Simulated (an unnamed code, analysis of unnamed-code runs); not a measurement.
# The interstitial Cu_i (tetrahedral) in Si (Fd-3m) at charge +1, part 2 of 2

Wanted: the geometry of Cu_i (tetrahedral) at charge +1 in Si (Fd-3m), and the states that it brings. We take a cell of 64 host atoms with 1 Cu put in.

unnamed code; plane-wave PAW DFT, r2SCAN; relaxation and single points of a defect supercell at fixed charge in a uniform background.

So far: The structure; Relaxing the atoms, r2SCAN.

### Step 2. Relaxing the atoms, r2SCAN (continued)

Level of this step: plane-wave PAW DFT, r2SCAN; relaxation of all atoms of a defect supercell at fixed charge in a uniform background (unnamed code).

The steps of the relaxation:

| step | energy less that of the first step (eV) | largest force component (eV/Å) |
| --- | --- | --- |
| 1 | 0.0000 | 1.1638 |
| 2 | -1.0360 | 0.3301 |
| 3 | -1.0953 | 0.0963 |
| 4 | -1.0991 | 0.0710 |
| 5 | -1.1015 | 0.0753 |
| 6 | -1.1056 | 0.0385 |
| 7 | -1.1065 | 0.0291 |
| 8 | -1.1069 | 0.0142 |
| 9 | -1.1071 | 0.0077 |
| 10 | -1.1072 | 0.0041 |

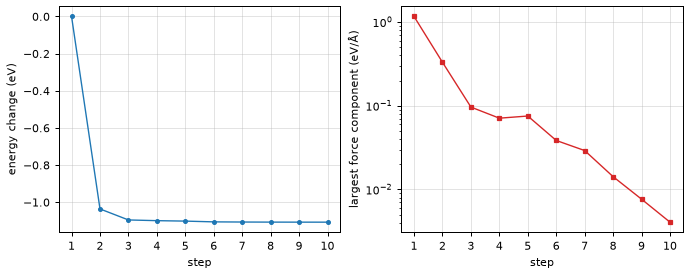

Energy and largest force along the relaxation.

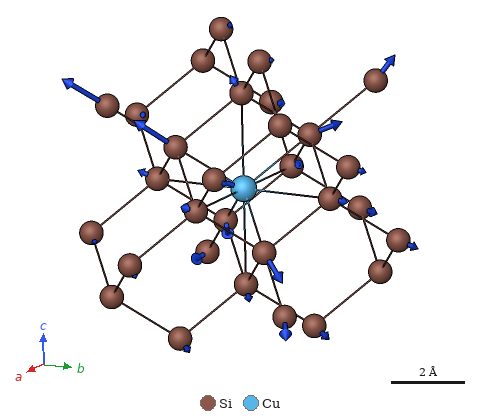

Displacements in the relaxation from the typed sites near the centre, exaggerated, the mean shift taken out; the longest in the cell stands for 0.08 Å.

The atoms that moved most (Å, from the sites as typed, ahead of the random displacement, the mean shift of all atoms taken out):

| atom | dx | dy | dz | length |
| --- | --- | --- | --- | --- |
| Si36 | 0.044 | -0.045 | 0.043 | 0.076 |
| Si46 | 0.041 | -0.040 | 0.042 | 0.071 |
| Cu65 | 0.036 | -0.037 | 0.022 | 0.057 |
| Si16 | -0.034 | -0.015 | -0.032 | 0.049 |
| Si61 | 0.015 | 0.033 | -0.032 | 0.048 |
| Si31 | -0.029 | 0.029 | 0.012 | 0.043 |
| Si12 | -0.019 | -0.032 | -0.020 | 0.042 |
| Si60 | 0.031 | 0.019 | -0.020 | 0.042 |

The largest force component ends at 0.0041 eV/Å, within the tolerance of 0.01 eV/Å. The energy fell by 1.11 eV, counted from the randomly displaced start.

Neighbours of Cu65 at the end:

| atom | distance (Å) |
| --- | --- |
| Si46 | 2.371 |
| Si16 | 2.420 |
| Si61 | 2.420 |
| Si31 | 2.427 |
| Si42 | 2.702 |
| Si59 | 2.703 |
| Si49 | 2.715 |
| Si57 | 2.764 |
| Si27 | 2.776 |
| Si58 | 2.776 |

### Step 3. Single point on the relaxed structure

The relaxed structure is kept and the sampling changed to a 2×2×2 shifted mesh. This run also reports how far each state near the gap is spread, and the spin density at the nuclei.

The sampling is now a 2×2×2 shifted mesh.

qp1_M2.point/input.yaml

```yaml
crystal:
  checkpoint: "../qp1_M2.relax_smeared.run"
  host: checkpoint
total_charge: 1
basis:
  ecutwfc: 500
  xc_grid: 2
hamiltonian:
  xc: r2scan
kpoints:
  mp_grid: { grid: [2, 2, 2], shift: [0.5, 0.5, 0.5] }
magnetization:
  spin_polarized: true
  initial_magnetization: 2
  spin_locking: { lock_magnetization: hard }
scf:
  occupations: { method: fermi_dirac, width: 0.01 }
  max_iter: 80
output:
  forces: true
  eigenvalues: true
  charged_corrections:
    epsilon: 13.23
    static_epsilon: 13.23
    defect_position: [0.5, 0.5, 0.750332]
  eigenstates: { localisation: true }
  populations: true
  efg: {}
  band_densities: [{ bands: [v1, v1] }, { bands: [c1, c1] }]
  write_density: true
  write_potential: true
  volumetric_format: npy
checkpoint:
  read: "../qp1_M2.relax_smeared.run"
  write: "../qp1_M2.point.run"
  compress: false
  write_wavefunctions: false
  write_every: 100000
```

Launch:

```
dft run input.yaml --threads 4 --pin off --max-ram 8478MiB --backend cpu --events-out ev --progress --plain --runs-dir out
```

Numbers of over 12 decimals in the logs are rounded to 6 here.

The program printed:

```text
[...]
crystal.checkpoint: the structure is that of <dir>, a `relax` run, at its step 10: its result, under r2scan at a charge of 1 e; 65 atoms read, 1 with a starting moment; crystal.structure_sha256 for this input is
[...]
Crystal: 65 atoms, lattice volume = 1290.932 Å³
Basis set: ecut = 500 eV, 32795 PW (Γ), exchange–correlation on 160×160×160 points (8 copies of the dense FFT grid, shifted against one another)
Bands: 203, of which v1, the nominal top of the filled ones, is band 137 counted from 1 (136 counted from 0)
Symmetry: 1 space group operations
[...]
k-points: 4 of 8 (time reversal used)
[...]
Stability of the state it starts from, as read at its close in the collinear treatment: not read, because the mixer in use, unlike msr1, does not test its closes by its own steps (another_mixer); its run was given moments
Starting moments: Σ|m| = 2 μB on 1 of 65 sites; this step starts from the density that it was given
[...]
SCF iter  12: F=-47535.627050 eV  HF=-47535.627050 eV  |F-HF|=1.54e-9  |Δ(HF+E_count)|=   7.62e-9  Δρ=3.98e-7 (↑3.74e-7 ↓3.98e-7)  dr2=7.47e-9  dr2_τ=1.13e-11  dr2_m=9.56e-11  M=2.000 μB ∫|m|=2.011 μB  ethr=5.44e-12  ⟨swp⟩=7.0  Hψ=7759  notcnv=0
SCF 1 converged in 12 iterations: F = -47535.627050 eV  dr2 = 7.47e-9
[...]
this state was not tested for a lower state beside it, because the mixer in use, unlike msr1, does not test its closes by its own steps (another_mixer; see scf.mixing.algorithm and scf.lower_state_search)
SCF converged after 12 iterations
Magnetization: 2.0000 μB (138.0000 up, 136.0000 down)
Absolute magnetization: 2.0131 μB (∫|ρ↑−ρ↓|, with the PAW one-centre terms)
[...]
Per-site moments (μB) at R_I (Å): [(0.00924045, 0.967127), (0.00925948, 0.967159), (0.00885383, 0.967061), [... 62 left out ...]
Free energy (F): -47535.627050 eV
[...]
Internal energy: -47535.620834 eV  (E = F + TS)
E sigma→0 (E₀):  -47535.623942 eV
Entropy (-TS):   -0.006215 eV (-0.096 meV/atom)
Fermi energy:    6.489092 (↑ 7.184557, ↓ 5.958425) eV
[...]
--- Forces (eV/Å), atoms counted from 1 ---
  atom   1  Si    -0.05430165     0.05574045    -0.02417591
  atom   2  Si    -0.05489842     0.02223574    -0.05552529
  [... 13 atoms left out ...]
  atom  16  Si     0.01854359    -0.09428944     0.01465217
  [... 10 atoms left out ...]
  atom  27  Si    -0.05127997     0.04595533    -0.04253165
  [... 3 atoms left out ...]
  atom  31  Si     0.01047976    -0.01080000     0.09732040
  [... 10 atoms left out ...]
  atom  42  Si    -0.04628596     0.05427625    -0.04940476
  [... 3 atoms left out ...]
  atom  46  Si     0.10468989    -0.10639418     0.10064809
  [... 2 atoms left out ...]
  atom  49  Si    -0.04811888     0.04955117    -0.05364162
  [... 7 atoms left out ...]
  atom  57  Si    -0.04193933     0.04345037    -0.05177759
  [... 1 atom left out ...]
  atom  59  Si    -0.05384173     0.04737972    -0.04925114
  [... 1 atom left out ...]
  atom  61  Si     0.09462783    -0.01732655     0.01353487
  [... 3 atoms left out ...]
  atom  65  Cu    -0.03326251     0.03244079    -0.02915043
  max |Σ_I F_I| component: 1.11e-2 eV/Å
--- PAW observables at the nuclei: V_zz in 10²¹ V/m², potentials from the cell's mean, atoms counted from 1 ---
  [... 30 lines on atoms farther from the defect left out ...]
  atom  16  Si V_zz =    -1.258345   η = 0.5839   by run symmetry: allowed
            electrostatic potential = -1357.823981 V   contact ρ = 12788.627675 e/Å³   contact ρ_s (e/Å³): all electrons +0.246750, valence +0.241208
  [... 20 lines on atoms farther from the defect left out ...]
  atom  27  Si V_zz =    +1.153813   η = 0.2120   by run symmetry: allowed
[...]
atom  31  Si V_zz =    -1.210113   η = 0.5760   by run symmetry: allowed
[...]
atom  42  Si V_zz =    +1.228582   η = 0.7927   by run symmetry: allowed
[...]
atom  46  Si V_zz =    -1.113334   η = 0.0458   by run symmetry: allowed
[...]
atom  49  Si V_zz =    +1.224894   η = 0.7639   by run symmetry: allowed
[...]
atom  57  Si V_zz =    +1.162144   η = 0.2244   by run symmetry: allowed
[...]
atom  59  Si V_zz =    +1.228707   η = 0.7869   by run symmetry: allowed
[...]
atom  61  Si V_zz =    -1.257831   η = 0.5791   by run symmetry: allowed
[...]
atom  65  Cu V_zz =    +0.216170   η = 0.0347   by run symmetry: allowed
[...]
--- Charged-cell corrections in eV (Makov–Payne, q = +1.000 e, ε = 13.230) ---
[...]
E_corr1          = +0.141807  (monopole, q²α_M/2εL)
[...]
--- Band table (eV; the first three rows and the last of 8) ---
[...]
[... further k-points left out ...]
--- Löwdin populations: 65 sites ---
  site symbol       q [e]    m [muB]
     0     Si      3.9407     0.0174
     1     Si      3.9407     0.0175
  [... 13 atoms left out ...]
    15     Si      4.0299     0.0304
  [... 10 atoms left out ...]
    26     Si      3.9662     0.0258
  [... 3 atoms left out ...]
    30     Si      4.0302     0.0302
  [... 10 atoms left out ...]
    41     Si      3.9738     0.0288
  [... 3 atoms left out ...]
    45     Si      4.0318     0.0283
  [... 2 atoms left out ...]
    48     Si      3.9724     0.0286
  [... 7 atoms left out ...]
    56     Si      3.9674     0.0259
  [... 1 atom left out ...]
    58     Si      3.9737     0.0288
  [... 1 atom left out ...]
    60     Si      4.0300     0.0304
  [... 3 atoms left out ...]
    64     Cu     18.3113     0.1299
  spilling = 0.010011 (of n_electrons = 274.000000)
--- Band densities, each state counted as filled ---
  window                                       electrons  max residual (eV)  cut levels
  bands: [v1, v1]                    1.000000 + 1.000000             3.0e-5           1
  bands: [c1, c1]                    1.000000 + 1.000000             1.5e-4           0
```

Wall time 6.3 min (4 threads of Arm Neoverse V2, shared host); peak memory 6.9 GiB.

In the SCF lines HF is the Harris–Foulkes energy and dr2 the Hartree energy of the density residual, in eV; the loop may stop once dr2 is under the threshold and the program's other checks hold. Hψ counts applications of the Hamiltonian.

Under r2SCAN at a 2×2×2 shifted mesh the largest force component on this structure is 0.11 eV/Å, so it isn't at rest in these settings.

States next to the filling edge at the first k-point, on the run's own zero (eigenstates.tsv). The participation number counts the atoms that a state is spread over, of 65; bands count from 0.

| spin | band | energy (eV) | occupation | participation | largest share on | share |
| --- | --- | --- | --- | --- | --- | --- |
| down | 130 | 5.153 | 1.00 | 58.4 | Cu65 | 0.05 |
| down | 131 | 5.224 | 1.00 | 61.1 | Cu65 | 0.04 |
| down | 132 | 5.454 | 1.00 | 58.2 | Si40 | 0.03 |
| down | 133 | 5.531 | 1.00 | 52.8 | Cu65 | 0.04 |
| down | 134 | 5.557 | 1.00 | 52.0 | Cu65 | 0.05 |
| down | 135 | 5.942 | 0.84 | 64.7 | Si46 | 0.02 |
| down | 136 | 6.044 | 0.00 | 64.8 | Si36 | 0.02 |
| down | 137 | 7.128 | 0.00 | 41.8 | Cu65 | 0.09 |
| down | 138 | 7.388 | 0.00 | 64.4 | Si46 | 0.02 |
| down | 139 | 7.401 | 0.00 | 64.4 | Si61 | 0.02 |
| down | 140 | 7.707 | 0.00 | 60.3 | Cu65 | 0.03 |
| up | 132 | 5.416 | 1.00 | 56.2 | Si40 | 0.02 |
| up | 133 | 5.486 | 1.00 | 51.6 | Cu65 | 0.05 |
| up | 134 | 5.504 | 1.00 | 51.9 | Cu65 | 0.05 |
| up | 135 | 5.912 | 1.00 | 64.7 | Si46 | 0.02 |
| up | 136 | 5.978 | 1.00 | 64.8 | Si36 | 0.02 |
| up | 137 | 7.020 | 1.00 | 38.1 | Cu65 | 0.10 |
| up | 138 | 7.362 | 0.00 | 64.4 | Si46 | 0.02 |
| up | 139 | 7.378 | 0.00 | 64.3 | Si61 | 0.02 |
| up | 140 | 7.656 | 0.00 | 60.0 | Cu65 | 0.03 |
| up | 141 | 7.800 | 0.00 | 64.7 | Si12 | 0.02 |
| up | 142 | 7.819 | 0.00 | 64.7 | Si6 | 0.02 |

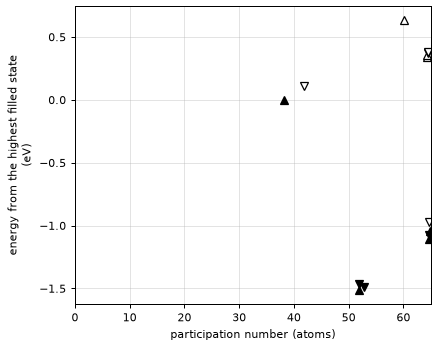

States next to the filling edge at the first k-point: energy against spread. Filled marks are occupied, open marks empty; triangles up and down are the spins.

Löwdin populations of the atoms near the centre, and their excess over far atoms of the same element, which can also hold differences between inequivalent host sites (the log counts sites from 0):

| atom | distance from the centre (Å) | electrons | excess |
| --- | --- | --- | --- |
| Cu65 | 0.06 | 18.311 | - |
| Si16 | 2.40 | 4.030 | 0.086 |
| Si31 | 2.40 | 4.030 | 0.087 |
| Si61 | 2.41 | 4.030 | 0.086 |
| Si46 | 2.43 | 4.032 | 0.088 |
| Si42 | 2.73 | 3.974 | 0.030 |
| Si27 | 2.73 | 3.966 | 0.023 |
| Si57 | 2.73 | 3.967 | 0.024 |

The largest moments in the atoms' spheres: Cu65 0.07, Si20 0.03, Si60 0.03, Si12 0.03, Si36 0.03, Si61 0.02 μB.

Isotropic hyperfine couplings from the contact spin densities (Fermi contact term with core polarisation, no dipolar part), the largest:

| atom | isotope | distance from the centre (Å) | contact spin density (e/Å³) | A (MHz) |
| --- | --- | --- | --- | --- |
| Cu65 | 63Cu | 0.06 | 9.24 | 811.7 |
| Si20 | 29Si | 4.75 | 0.672 | -44.3 |
| Si60 | 29Si | 4.76 | 0.665 | -43.8 |
| Si12 | 29Si | 4.75 | 0.664 | -43.7 |
| Si36 | 29Si | 4.79 | 0.610 | -40.1 |
| Si16 | 29Si | 2.40 | 0.247 | -16.2 |
| Si61 | 29Si | 2.41 | 0.247 | -16.2 |
| Si28 | 29Si | 4.71 | 0.243 | -16.0 |
| Si31 | 29Si | 2.40 | 0.242 | -16.0 |
| Si4 | 29Si | 4.71 | 0.240 | -15.8 |

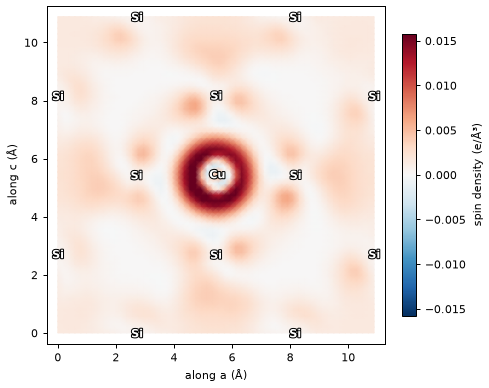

Spin density in the ac plane at fractional y = 0.500, through the centre, with atoms of Si and Cu within 0.45 Å of it.

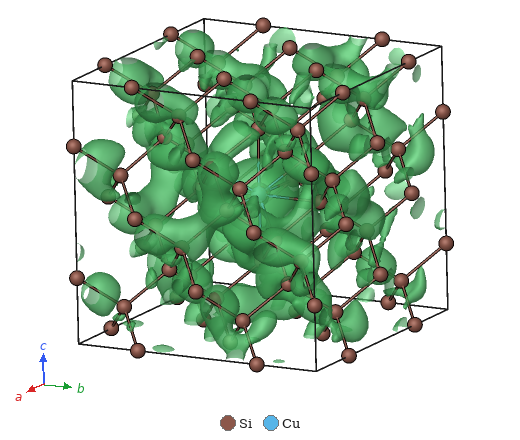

Surfaces of spin density = ±0.0026 e/Å³, which hold about 50 % of the integral of its size. The two colours are the two signs.

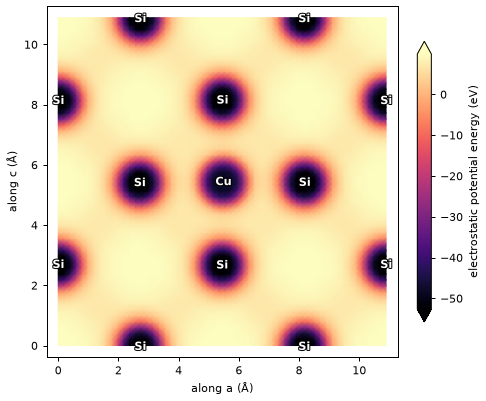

Electrostatic potential energy in the ac plane at fractional y = 0.500, through the centre, with atoms of Si and Cu within 0.45 Å of it. With pseudopotentials it is smooth inside the atoms' cores, unlike the true potential.

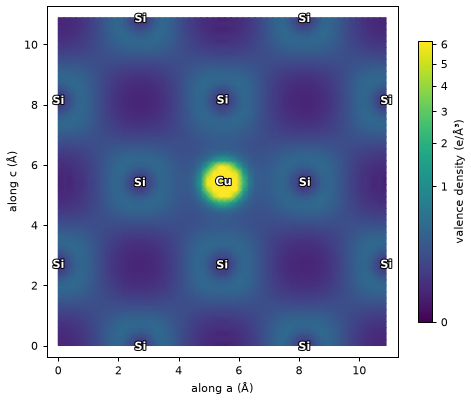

Valence density in the ac plane at fractional y = 0.500, through the centre, with atoms of Si and Cu within 0.45 Å of it. It is the smooth field of the valence electrons, not physical close to the nuclei. The colour scale is stretched toward low values.

From the caveats of place-levels on the r2SCAN run of this state at a 2×2×2 shifted mesh, each cut to its opening words:

- charge +1 (2 μB): it parts from the run at its places by a charge that spreads by about 5.3 Å along one vector (1.9 Å or more is wide), by its potential at epsilon 13.23, taken [...]
- charge +1 (2 μB): its moments are held at its close (magnetization.spin_locking), by a field of 0.531 eV a Bohr magneton, and its energy and levels are of the state that this [...]
- charge +1 (2 μB): flagged: stability check not made

### Step 4. Outcome

* charge: +1
* total moment: 2.00 μB, locked in the input
* energy over the lowest state of this charge, uncorrected: 1.07 eV
* energy gained in the first finished relaxation of this state as set up: 1.11 eV, from the start as set up
* largest displacement from the places given at the start: 0.08 Å
* neighbours of Cu65: Si 2.37, Si 2.42, Si 2.42, Si 2.43, Si 2.70, Si 2.70, Si 2.71 Å
* states at the filling edge: filled in part

At charge +1 the cell relaxes by 1.11 eV from its start (a figure that depends in part on that start) in its first finished relaxation; after the last one (r2SCAN) atoms stand up to 0.08 Å from the places given at the start. place-levels (r2SCAN) holds charge +1 at 0 μB (lowest) and 2 μB (1.03 eV over the lowest), and puts (+1/0) at 0.65 eV above the valence top, with a gap of 0.77 eV. Another run of this charge, with another spin or start, lies 1.07 eV lower under r2SCAN at a 2×2×2 shifted mesh, so this is not the ground state. The energy fell by 1.107 eV from the randomly displaced start; against the sites as typed, Si36 ends farthest off, by 0.08 Å, once the mean shift is taken out. Under r2SCAN at a 2×2×2 shifted mesh, some levels at the filling edge are filled in part, under a smearing of 0.01 eV. Under r2SCAN the spin or a carrier reads as spread out; as far as it is, those hyperfine couplings shrink as the cell grows and aren't those of a centre alone. What this leaves open: r2SCAN makes the gap too small and tends to spread out bound carriers; force components of up to 0.11 eV/Å remain in a run at the final settings.

[Logs are printed without paths, hosts, clocks, repeated set-up lines and the standing remarks that a program may print on its own settings, such as how far it seeks lower states.]

[Hosts, paths, dates, database ids (printed as entryN), source tags and the programs' standing remarks are cut or masked in the printed files.]

[A defect's name tells the site on which it was built; relaxed atoms can leave that site.]

[For some hosts the program warned that the k-mesh of the response run may be too coarse for force constants and the static dielectric constant; such warnings are not shown here.]
